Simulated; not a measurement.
In$_{2}$O$_{3}$: geometry relaxation (part 1 of 3)

- system: In$_{2}$O$_{3}$ (40 atoms in the cell)
- method: DFT PBE, scalar-relativistic, plane waves, PAW, no spin polarisation

The structure derives from a Materials Project entry. It belongs to a series of runs on one base structure; here: the perfect supercell shaken and relaxed. Figures and captions count atoms from 1; the log counts them from 0 in places.

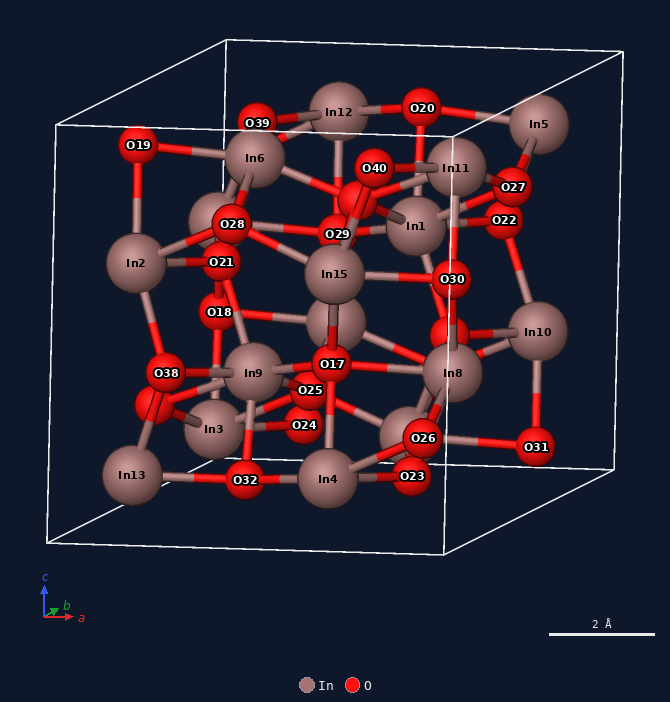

*The input geometry (ball-and-stick view of the cell of the calculation, seen slightly off an axis; atoms are numbered from 1 in the order of the input).*

Input file
```yaml
crystal:
  lattice:
    - [-5.575234729, -3.2188632716, 4.9190319051]
    - [5.575234729, -3.2188632716, 4.9190319051]
    - [0.0, 6.4377265431, 4.9190319051]
  atoms:
    - { symbol: In, position: [0.6374749687, 0.6500940917, 0.6432465563] }
    - { symbol: In, position: [0.1484330502, 0.1458058735, 0.6432904676] }
    - { symbol: In, position: [0.1401099404, 0.647788358, 0.1439074233] }
    - { symbol: In, position: [0.6428365082, 0.1450266252, 0.142545846] }
    - { symbol: In, position: [0.8536550491, 0.8563342662, 0.8508490179] }
    - { symbol: In, position: [0.3506660092, 0.3606312752, 0.8565905419] }
    - { symbol: In, position: [0.3531793629, 0.8574863855, 0.3620966779] }
    - { symbol: In, position: [0.8579213192, 0.3651802218, 0.3573099872] }
    - { symbol: In, position: [0.3595339673, 0.3573215157, 0.3452467947] }
    - { symbol: In, position: [0.8620107094, 0.8560736948, 0.3556911286] }
    - { symbol: In, position: [0.8583088795, 0.3594693687, 0.8487778547] }
    - { symbol: In, position: [0.3489134579, 0.857627002, 0.8660526894] }
    - { symbol: In, position: [0.1503089382, 0.144748625, 0.1365967814] }
    - { symbol: In, position: [0.6344595962, 0.6417874298, 0.1422187191] }
    - { symbol: In, position: [0.6489017843, 0.144203742, 0.6318994815] }
    - { symbol: In, position: [0.1468215983, 0.6319175449, 0.6431004628] }
    - { symbol: O, position: [0.597880502, 0.2582937457, 0.3927926774] }
    - { symbol: O, position: [0.1004146673, 0.7527416477, 0.4031840469] }
    - { symbol: O, position: [0.1027160525, 0.2491761722, 0.9041279416] }
    - { symbol: O, position: [0.5998056569, 0.7544128989, 0.9049064283] }
    - { symbol: O, position: [0.2565649212, 0.3946269645, 0.6001348885] }
    - { symbol: O, position: [0.7527606297, 0.8960076269, 0.6107703449] }
    - { symbol: O, position: [0.7466395971, 0.3971027456, 0.0997592606] }
    - { symbol: O, position: [0.2584844602, 0.8999248756, 0.1074762794] }
    - { symbol: O, position: [0.3996707902, 0.5996496759, 0.2545427195] }
    - { symbol: O, position: [0.8974906346, 0.1022903294, 0.2548908857] }
    - { symbol: O, position: [0.9001524042, 0.5973494057, 0.7556511926] }
    - { symbol: O, position: [0.4001564052, 0.1138858519, 0.7509905681] }
    - { symbol: O, position: [0.3970137464, 0.7485057546, 0.5982231441] }
    - { symbol: O, position: [0.9004147321, 0.247211436, 0.6056138266] }
    - { symbol: O, position: [0.9042435248, 0.7569850751, 0.1020020888] }
    - { symbol: O, position: [0.3922311375, 0.2439055181, 0.1126705492] }
    - { symbol: O, position: [0.597352227, 0.3929571008, 0.7556542287] }
    - { symbol: O, position: [0.0992854021, 0.8988850011, 0.7488238914] }
    - { symbol: O, position: [0.0927023807, 0.4026592069, 0.2502931026] }
    - { symbol: O, position: [0.6064929115, 0.8965463413, 0.251923211] }
    - { symbol: O, position: [0.7461053837, 0.6057413926, 0.3934909496] }
    - { symbol: O, position: [0.2438277247, 0.1088294754, 0.3923137834] }
    - { symbol: O, position: [0.2535456189, 0.5970993821, 0.891252818] }
    - { symbol: O, position: [0.7600585885, 0.1040622102, 0.8968060314] }
basis:
  ecutwfc: 420
  xc_grid: 2
kpoints:
  mp_grid: { grid: [2, 2, 2], shift: [0.5, 0.5, 0.5] }
hamiltonian:
  xc: pbe
scf:
  occupations: { method: gaussian, width: 0.02 }
output:
  forces: true
  stress: false
  eigenvalues: true
relax:
  adjacent_minimum: "off"
  f_tol: 0.03
  max_steps: 25
```

Command:
```bash
dft run input.yaml --threads 8 --pin off --max-ram 16384MiB --backend cpu --events-out ev --progress --plain --runs-dir out
```

Log
```
Engine: dft, aarch64-unknown-linux-gnu
Pseudopotentials: kind: paw
Pseudopotential: In, paw, valence charge 13, recommended cutoff 420 eV (normal), In.paw
Pseudopotential: O, paw, valence charge 6, recommended cutoff 420 eV (normal), O.paw
Functional definition: PBE
  parameter kappa = 0.804
  parameter beta = 0.06672455060314922
  exchange = pbe_x(kappa = kappa, mu = beta*pi^2/3)
  correlation = pbe_c(beta = beta)
Crystal: 40 atoms, lattice volume = 529.659 Å³
Basis set: ecut = 420 eV, 10397 PW (Γ), exchange–correlation on 120×120×120 points (8 copies of the dense FFT grid, shifted against one another)
Bands: 216, of which v1, the nominal top of the filled ones, is band 176 counted from 1 (175 counted from 0)
Symmetry: 1 space group operations
Space group: P1 (ITA 1), of the structure as read, at distance tolerance 8.1e-5 Å
k-points: 4 of 8 (time reversal used)
Non-local potential: In, projectors of the file, l = 0: 2, l = 1: 2, l = 2: 2, l = 3: 2
Non-local potential: O, projectors of the file, l = 0: 2, l = 1: 2, l = 2: 1
PAW form: soft (Blöchl's): semilocal exchange-correlation on the pseudo side does not see the compensation charge
PAW one-centre angular grid: In, 590 points (default); XC on 64 Gauss nodes
PAW one-centre angular grid: O, 110 points (default); XC on 64 Gauss nodes
Initial density: superposition of atomic densities (neutral atoms: chi_scale 0, normalization atom), corrected by the library's trained network
Initial wavefunctions: pseudopotential atomic-orbital guess
Functional: x = pbe(κ = 0.804, μ = 0.2195149727645171), c = pbe(β = 0.06672455060314922)
SCF iter   1: F=—  HF=-103184.782296 eV  |F-HF|=—  |Δ(HF+E_count)|=         —  Δρ=1.18e-3  dr2=3.90e-3  ethr=1.77e-3  ⟨swp⟩=6.0  Hψ=3317  notcnv=0  defer=16
preconditioner: auto → Resta (q_TF=auto, 2.549 Å⁻¹)  ε∞=4.6  [insulator: Δε(μ)=2.277 eV  Ē_g=15.992 eV  σ=0.020 eV  W_gap=1.00  n_scr=152 (ndim 8)  ℏωp=30.3 eV  f_vac=0.025  D(μ)=0.00/eV (n_scr^D=0)  ε∞_Penn≈4.6]
SCF iter   2: F=—  HF=-103184.784699 eV  |F-HF|=—  |Δ(HF+E_count)|=   2.40e-3  Δρ=5.85e-4  dr2=6.64e-4  ethr=1.11e-6  ⟨swp⟩=2.0  Hψ=1701  notcnv=0  defer=138
SCF iter   3: F=—  HF=-103184.785923 eV  |F-HF|=—  |Δ(HF+E_count)|=   1.22e-3  Δρ=2.59e-4  dr2=1.95e-4  ethr=1.89e-7  ⟨swp⟩=2.0  Hψ=1008  notcnv=0  defer=138
SCF iter   4: F=—  HF=-103184.786224 eV  |F-HF|=—  |Δ(HF+E_count)|=   3.01e-4  Δρ=8.51e-5  dr2=3.54e-5  ethr=5.55e-8  ⟨swp⟩=2.0  Hψ=1364  notcnv=0  defer=138
iter 5 did not close the SCF: its close was put off for the readings that it lacked (scf_convergence_deferred on its scf_iter line)
SCF iter   5: F=-103184.786224 eV  HF=-103184.786222 eV  |F-HF|=1.56e-6  |Δ(HF+E_count)|=   1.89e-6  Δρ=3.39e-5  dr2=5.72e-6  ethr=1.01e-8  ⟨swp⟩=2.0  Hψ=1362  notcnv=0  defer=138
SCF iter   6: F=-103184.786225 eV  HF=-103184.786225 eV  |F-HF|=1.35e-7  |Δ(HF+E_count)|=   2.99e-6  Δρ=1.13e-5  dr2=7.30e-7  ethr=1.63e-9  ⟨swp⟩=8.2  Hψ=3641  notcnv=0
SCF 1 converged in 6 iterations: F = -103184.786225 eV  dr2 = 7.30e-7
  greatest PAW one-centre occupation: 0.990 electrons in one spin orbital (limit 2), on the In atom at site 4 (counted from 0), in its partial waves of l = 2
relax step   1: F+E_penalty+E_count = -103184.78622507 eV  Δ(F+E_penalty+E_count) = +0.000e0 eV  max|allowed force component| = 1.606e0 eV/Å  Δτ_max = 0.0000 Å  (6 SCF iters, dr2 threshold 2.25e-5 eV, accepted)
Initial density: handed on by an earlier stage of this run
Initial wavefunctions: those handed on with the density
iter 1 solved again at ethr=1.63e-4 eV; its pass at ethr=3.10e-3 eV (dr2=5.75e-1 eV) is discarded
SCF iter   1: F=—  HF=-103185.801445 eV  |F-HF|=—  |Δ(HF+E_count)|=         —  Δρ=1.41e-2  dr2=5.75e-1  ethr=1.63e-4  ⟨swp⟩=1.0  Hψ=3242  notcnv=0  defer=144
preconditioner: auto → Resta (q_TF=auto, 2.549 Å⁻¹)  ε∞=4.6  [insulator: Δε(μ)=2.373 eV  Ē_g=16.020 eV  σ=0.020 eV  W_gap=1.00  n_scr=152 (ndim 8)  ℏωp=30.3 eV  f_vac=0.025  D(μ)=0.00/eV (n_scr^D=0)  ε∞_Penn≈4.6]
SCF iter   2: F=—  HF=-103185.614696 eV  |F-HF|=—  |Δ(HF+E_count)|=   1.87e-1  Δρ=5.92e-3  dr2=9.20e-2  ethr=1.63e-4  ⟨swp⟩=2.0  Hψ=1344  notcnv=0  defer=144
SCF iter   3: F=—  HF=-103185.595479 eV  |F-HF|=—  |Δ(HF+E_count)|=   1.92e-2  Δρ=2.12e-3  dr2=1.90e-2  ethr=2.61e-5  ⟨swp⟩=2.0  Hψ=1344  notcnv=0  defer=144
SCF iter   4: F=—  HF=-103185.593494 eV  |F-HF|=—  |Δ(HF+E_count)|=   1.99e-3  Δρ=7.64e-4  dr2=4.15e-3  ethr=5.39e-6  ⟨swp⟩=2.0  Hψ=1450  notcnv=0  defer=144
SCF iter   5: F=—  HF=-103185.593310 eV  |F-HF|=—  |Δ(HF+E_count)|=   1.84e-4  Δρ=2.81e-4  dr2=6.15e-4  ethr=1.18e-6  ⟨swp⟩=2.5  Hψ=1113  notcnv=0  defer=144
SCF iter   6: F=—  HF=-103185.593303 eV  |F-HF|=—  |Δ(HF+E_count)|=   7.24e-6  Δρ=1.71e-4  dr2=1.52e-4  ethr=1.75e-7  ⟨swp⟩=2.0  Hψ=1380  notcnv=0  defer=144
SCF iter   7: F=-103185.593296 eV  HF=-103185.593291 eV  |F-HF|=4.88e-6  |Δ(HF+E_count)|=   1.15e-5  Δρ=3.64e-5  dr2=7.79e-6  ethr=2.84e-8  ⟨swp⟩=9.2  Hψ=4802  notcnv=0
SCF 2 converged in 7 iterations: F = -103185.593296 eV  dr2 = 7.79e-6
relax step   2: F+E_penalty+E_count = -103185.59329619 eV  Δ(F+E_penalty+E_count) = -8.071e-1 eV  max|allowed force component| = 6.390e-1 eV/Å  Δτ_max = 0.1263 Å  (7 SCF iters, dr2 threshold 1.00e-4 eV, accepted)
SCF iter   1: F=—  HF=-103185.907701 eV  |F-HF|=—  |Δ(HF+E_count)|=         —  Δρ=7.58e-3  dr2=1.65e-1  ethr=4.79e-4  ⟨swp⟩=4.2  Hψ=1923  notcnv=0  defer=144
preconditioner: auto → Resta (q_TF=auto, 2.549 Å⁻¹)  ε∞=4.6  [insulator: Δε(μ)=2.384 eV  Ē_g=16.019 eV  σ=0.020 eV  W_gap=1.00  n_scr=152 (ndim 8)  ℏωp=30.3 eV  f_vac=0.024  D(μ)=0.00/eV (n_scr^D=0)  ε∞_Penn≈4.6]
SCF iter   2: F=—  HF=-103185.855293 eV  |F-HF|=—  |Δ(HF+E_count)|=   5.24e-2  Δρ=3.20e-3  dr2=2.61e-2  ethr=4.70e-5  ⟨swp⟩=2.0  Hψ=1620  notcnv=0  defer=144
SCF iter   3: F=—  HF=-103185.850765 eV  |F-HF|=—  |Δ(HF+E_count)|=   4.53e-3  Δρ=1.04e-3  dr2=4.67e-3  ethr=7.42e-6  ⟨swp⟩=2.0  Hψ=1344  notcnv=0  defer=144
SCF iter   4: F=—  HF=-103185.850868 eV  |F-HF|=—  |Δ(HF+E_count)|=   1.03e-4  Δρ=4.62e-4  dr2=1.08e-3  ethr=1.33e-6  ⟨swp⟩=2.0  Hψ=1400  notcnv=0  defer=144
SCF iter   5: F=—  HF=-103185.850859 eV  |F-HF|=—  |Δ(HF+E_count)|=   9.66e-6  Δρ=1.86e-4  dr2=1.90e-4  ethr=3.08e-7  ⟨swp⟩=2.0  Hψ=933  notcnv=0  defer=144
SCF iter   6: F=—  HF=-103185.850856 eV  |F-HF|=—  |Δ(HF+E_count)|=   3.01e-6  Δρ=7.31e-5  dr2=2.87e-5  ethr=5.40e-8  ⟨swp⟩=2.2  Hψ=1381  notcnv=0  defer=144
SCF iter   7: F=-103185.850857 eV  HF=-103185.850856 eV  |F-HF|=1.03e-6  |Δ(HF+E_count)|=   7.76e-8  Δρ=1.73e-5  dr2=1.56e-6  ethr=7.25e-9  ⟨swp⟩=10.5  Hψ=3666  notcnv=0
SCF 3 converged in 7 iterations: F = -103185.850857 eV  dr2 = 1.56e-6
  greatest PAW one-centre occupation: 0.989 electrons in one spin orbital (limit 2), on the In atom at site 6 (counted from 0), in its partial waves of l = 2
relax step   3: F+E_penalty+E_count = -103185.85085659 eV  Δ(F+E_penalty+E_count) = -2.576e-1 eV  max|allowed force component| = 9.906e-3 eV/Å  Δτ_max = 0.0652 Å  (7 SCF iters, dr2 threshold 2.55e-5 eV, accepted)
iter 1 solved again at ethr=4.43e-10 eV; its pass at ethr=3.10e-3 eV (dr2=1.56e-6 eV) is discarded
SCF iter   1: F=—  HF=-103185.851183 eV  |F-HF|=—  |Δ(HF+E_count)|=         —  Δρ=1.72e-5  dr2=1.55e-6  ethr=4.43e-10  ⟨swp⟩=1.0  Hψ=2024  notcnv=0
preconditioner: auto → Resta (q_TF=auto, 2.549 Å⁻¹)  ε∞=4.6  [insulator: Δε(μ)=2.386 eV  Ē_g=16.009 eV  σ=0.020 eV  W_gap=1.00  n_scr=152 (ndim 8)  ℏωp=30.3 eV  f_vac=0.024  D(μ)=0.00/eV (n_scr^D=0)  ε∞_Penn≈4.6]
SCF iter   2: F=—  HF=-103185.850856 eV  |F-HF|=—  |Δ(HF+E_count)|=   3.27e-4  Δρ=1.02e-5  dr2=6.35e-7  ethr=4.42e-10  ⟨swp⟩=2.0  Hψ=1008  notcnv=0
SCF iter   3: F=—  HF=-103185.850857 eV  |F-HF|=—  |Δ(HF+E_count)|=   6.56e-7  Δρ=8.14e-6  dr2=3.47e-7  ethr=1.80e-10  ⟨swp⟩=2.0  Hψ=1394  notcnv=0
SCF iter   4: F=-103185.850857 eV  HF=-103185.850857 eV  |F-HF|=5.21e-9  |Δ(HF+E_count)|=   6.39e-8  Δρ=2.00e-6  dr2=2.18e-8  ethr=2.84e-11  ⟨swp⟩=3.0  Hψ=3349  notcnv=0
SCF 4 converged in 4 iterations: F = -103185.850857 eV  dr2 = 2.18e-8
relax step   4: F+E_penalty+E_count = -103185.85085703 eV  Δ(F+E_penalty+E_count) = -4.464e-7 eV  max|allowed force component| = 9.770e-3 eV/Å  Δτ_max = 0.0000 Å  (4 SCF iters, accepted)
```

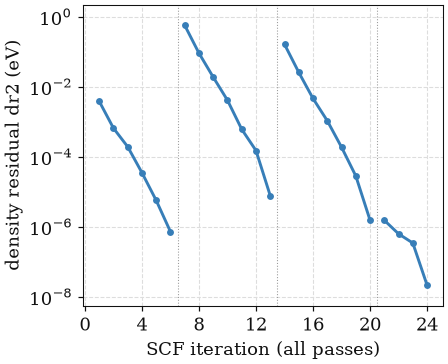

*Convergence of the self-consistent field: density residual dr2 against the SCF iteration. The dotted lines part the SCF passes of the relaxation: geometry steps, rejected trials and re-solves on a re-selected basis.*

The passes take 6, 7, 7 and 4 iterations.

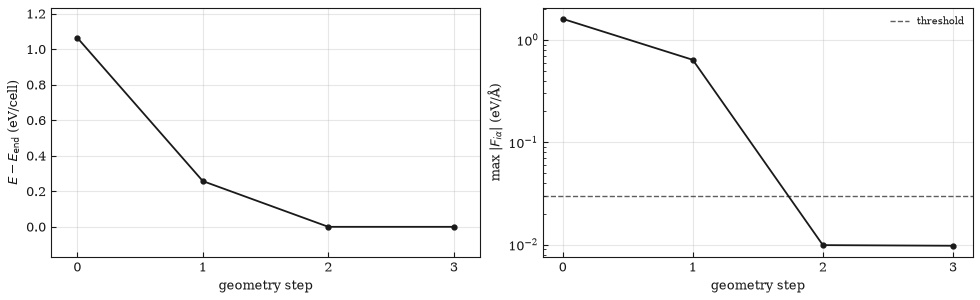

*Progress of the relaxation, step by step (the first geometry is step 0 here and step 1 in the log).*

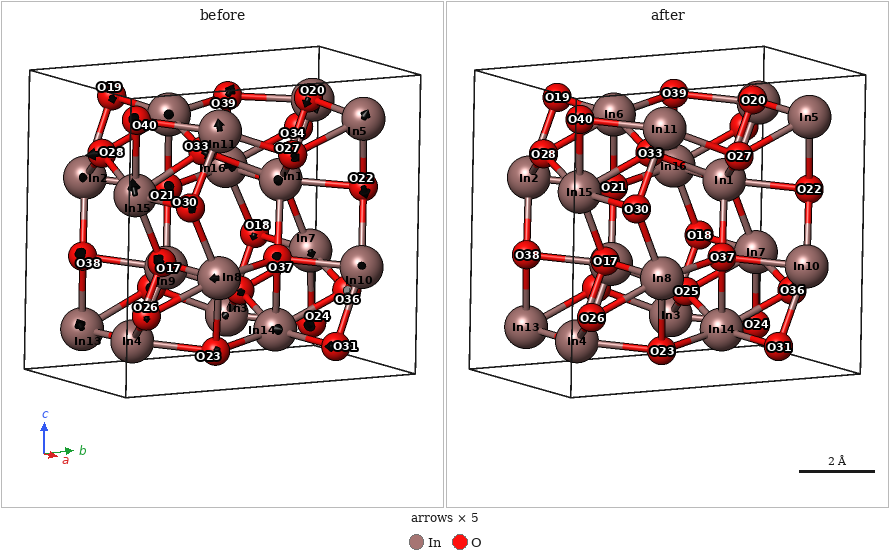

*Before (left) and after (right) the relaxation, at one scale (ball-and-stick view of the cell of the calculation, seen at an oblique angle). The black arrows give the displacements, magnified 5 times.*

O32 moves most: 0.11 Å. By element the largest moves are O 0.11 Å, In 0.10 Å. The cell stays as it was. Distances before and after: In9–O32 2.138 → 2.288 Å, In13–O32 2.153 → 2.289 Å, In14–O31 2.421 → 2.290 Å, In12–O28 2.280 → 2.155 Å. Among the angles that change: O17–In15–O22 111.2° → 104.6°, O25–In9–O32 96.7° → 90.2°, O28–In15–O33 77.9° → 84.4°. The space group (tolerance 0.01 Å) goes from P1 (No. 1) to R-3c (No. 167). The energy falls by 1.065 eV per cell of the calculation in 3 geometry steps. The largest force component goes from 1.6 to 0.0098 eV/Å. (Atoms are counted from 1 in the order of the input.)

```
SCF converged after 4 iterations
Free energy (F): -103185.850857 eV
Harris-Foulkes:  -103185.850857 eV  (|F-HF|=5.21e-9)
Internal energy: -103185.850857 eV  (E = F + TS)
E sigma→0 (E₀):  -103185.850857 eV
Fermi energy:    9.459036 eV
--- Per-component energies (eV) ---
  E_band       = -79.426538
  E_kinetic    = 8106.623218
  E_local      = -24108.914396  (includes V_loc(G=0)·N_el)
  E_nonlocal   = 7092.214578
  E_hartree    = 9247.531264
  E_xc         = -5184.456556
  E_vxc        = -3814.513656  (∫ρ·V_xc dr)
  E_paw        = -70364.761601  (= ΣΔE_a)
  E_vpaw       = -5849.959391  (= ΣTr[D̂ρ^β])
  E_aug_tail   = 0.058112  (compensation charges beyond the density's cutoff)
  E_ewald      = -27974.145477
  E_smearing   = -0.000000  (= −TS)
  E_closure    = 0.000000  (closes the sum)
  Σ components = -103185.850857   (vs F -103185.850857, Δ=0.00e0)
```

The PBE relaxation behind this (40 atoms in its input) needed 45 s on 8 threads of Arm Neoverse V2, with a peak memory of 2.4 GiB. The host was shared, so the time is rough. The program was a development build.
